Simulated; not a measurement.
# HfO₂: the best doping with electrons

HfO₂ (space group Fm3̄m, No. 225), with a = 5.115 Å, at 300 K. The bands were computed in the unnamed code with PBE and spin–orbit coupling on 18 × 18 × 18 k-points. The Boltzmann equation is solved for rigid bands with a constant relaxation time τ. The run uses the measured cell.

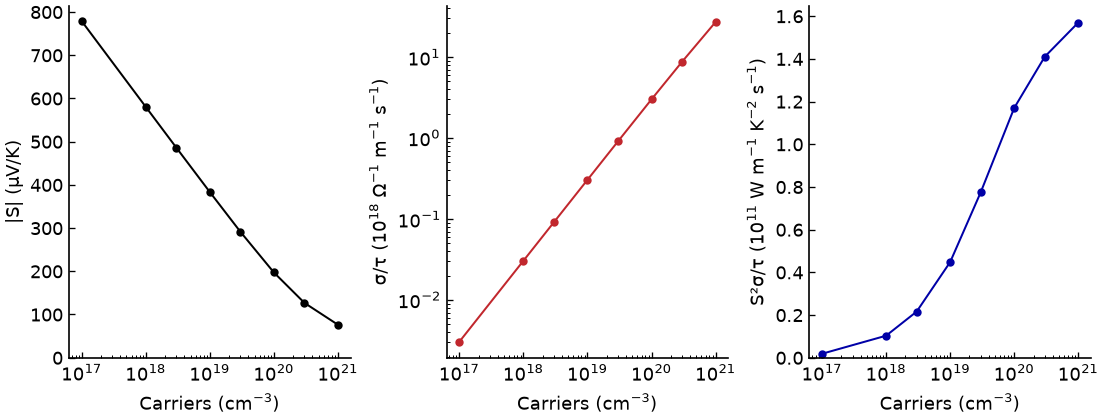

More electrons conduct better but lower |S|; S²σ weighs the two. Here S²σ/τ still rises at 10²¹ cm⁻³, the heaviest doping shown, where |S| is 76 µV/K. To turn this into a power factor one needs τ, which these bands don't give: with τ = 10 fs it would be 16 µW cm⁻¹ K⁻². Whether the crystal can be doped that far is another question. Pure HfO₂ takes this form only at high temperature.

Measured cost of this study's runs, whether or not they are used above (unnamed code, PBE, spin-orbit, HfO2, 3 atoms, k-mesh 8×8×8, cutoff 420 eV), all on 2 threads of Arm Neoverse V2, shared host:

| run | dense mesh | runs | wall time |
| --- | --- | --- | --- |
| SCF | – | 1 | 4.2 s |
| SCF, dense-mesh levels and bands, from a saved state | 18×18×18 | 1 | 41 s |
| SCF and states at listed k-points, from a saved state | – | 3 | 10 to 54 s each |
